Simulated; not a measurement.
PbF4

The calculation's input:

```
crystal:
  lattice:
    - [-2.1772466486, 2.1772466486, 4.118434339]
    - [2.1772466486, -2.1772466486, 4.118434339]
    - [2.1772466486, 2.1772466486, -4.118434339]
  atoms:
    - { symbol: Pb, position: [0.0, 0.0, 0.0] }
    - { symbol: F, position: [0.2610277494, 0.2610277494, 0.0] }
    - { symbol: F, position: [0.7389722506, 0.7389722506, 0.0] }
    - { symbol: F, position: [0.5, 0.0, 0.5] }
    - { symbol: F, position: [0.0, 0.5, 0.5] }
basis:
  ecutwfc: 520.0
kpoints:
  mp_grid: { grid: [10, 10, 10] }
hamiltonian:
  xc: pbe
  dispersion: d3bj
scf:
  occupations: { method: gaussian, width: 0.05 }
output:
  forces: true
  stress: true
  eigenvalues: true
  write_density: true
  write_potential: true
  elf: true
  volumetric_format: npy
```

Launched as:

```sh
dft run input.yaml --threads 1 --pin off --max-ram 2048MiB --backend cpu --events-out ev --progress --plain --runs-dir out
```

Below, planes, directions and counts refer to the conventional cell (a = 4.35 Å, b = 4.35 Å, c = 8.24 Å, α = 90.00°, β = 90.00°, γ = 90.00°).

Space group I4/mmm; changed on purpose from its base cell (shift of F2 along [0 0 1], its symmetry partners moved alike: +0.159 A in the relaxed cell; c/a of the conventional cell at fixed volume 1.8916); not relaxed (largest force 1.9 eV/Å); computed pressure about −6 GPa in this cell.

Theory: DFT PBE+D3(BJ), scalar-relativistic, plane waves, PAW.

In a PAW calculation such maps are meaningful between the atoms, not at the nuclei.

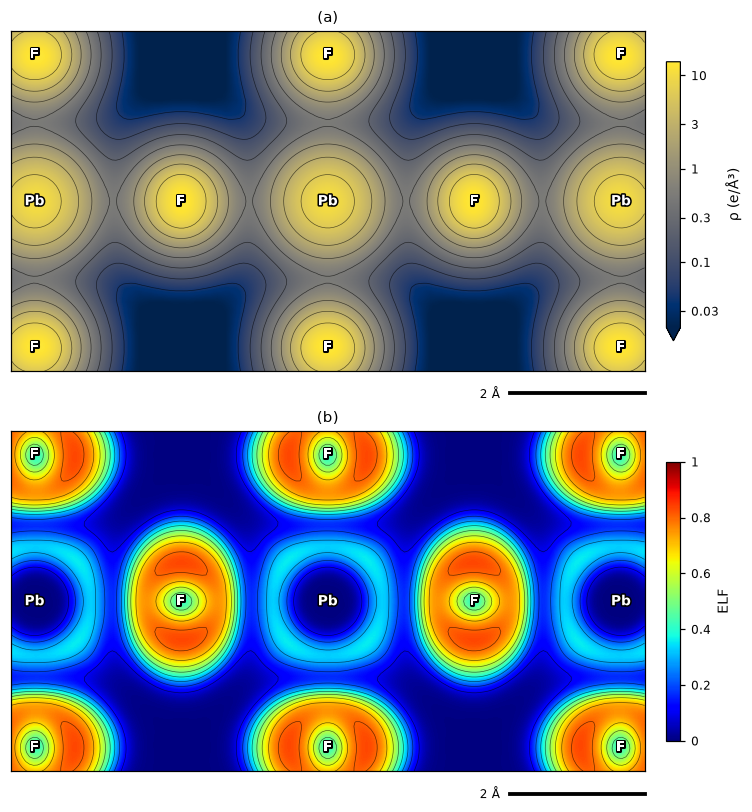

Figure 1. (a) valence electron density; (b) ELF on the (001) plane of the conventional cell.

Question: What do the fields say about this system?

Answer: The section cuts through Pb and F sites.
Pb–F (2.18 Å): ρ is about 0.55 e/Å³ halfway; the ELF is about 0.20 at the midpoint; no localised pair shows between them.
Between the atoms the lowest density in this plane is 0.007 e/Å³.
The ELF also peaks beside F, away from the bonds: lone-pair regions.

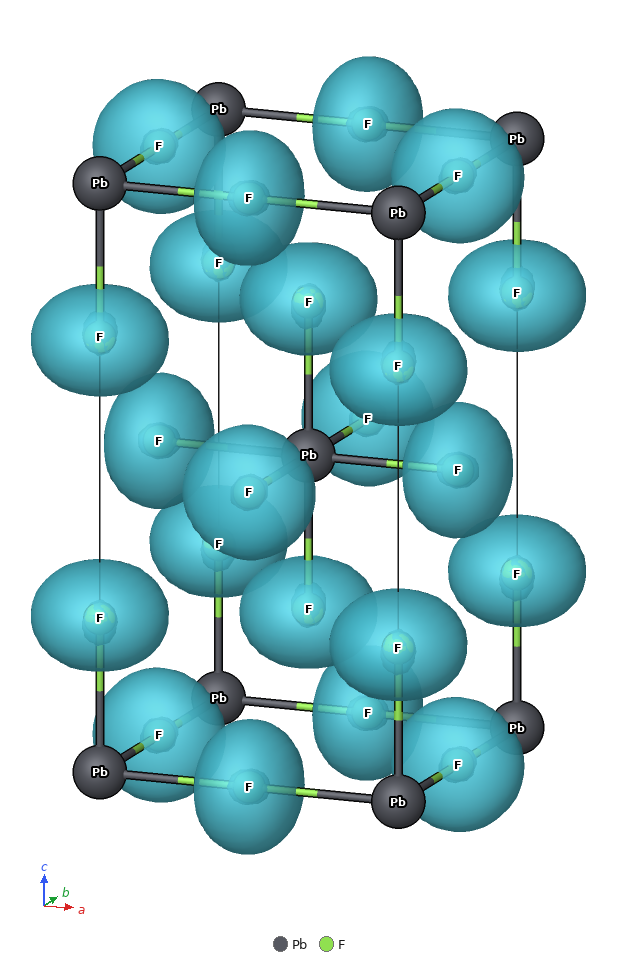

Figure 2. Isosurface of the electron localisation function at 0.65 (cyan), seen slightly off an axis. Only the valence region is drawn (cores and ρ < 0.01 e/Å³ removed). Sticks mark near contacts.

Question: What do the ELF domains correspond to?

Answer: The surface consists of eight regions wrapped around F (the valence shell of each), counted in one cell of 10 atoms. Any copies at cell faces, edges or corners count once. Along the contacts the grid gives the following. Pb–F (2.15 Å): the ELF peaks at about 0.70 in the valence shell of F, 0.6 Å from its nucleus, and drops to about 0.25 between the two atoms (no shared electron pair shows on this line).

Question: Metal or insulator at this level of theory?

Answer: It is gapped, with a Kohn–Sham gap of 0.71 eV on the k-point mesh (the band edges may lie off the mesh, which would make the gap smaller).

Time and hardware: the PBE+D3(BJ) single point behind this (5 atoms in its input) took 21 s of wall time on one thread of Arm Neoverse V1, with a peak memory of 0.49 GiB. The host was shared, so the time is rough. The program was a development build.
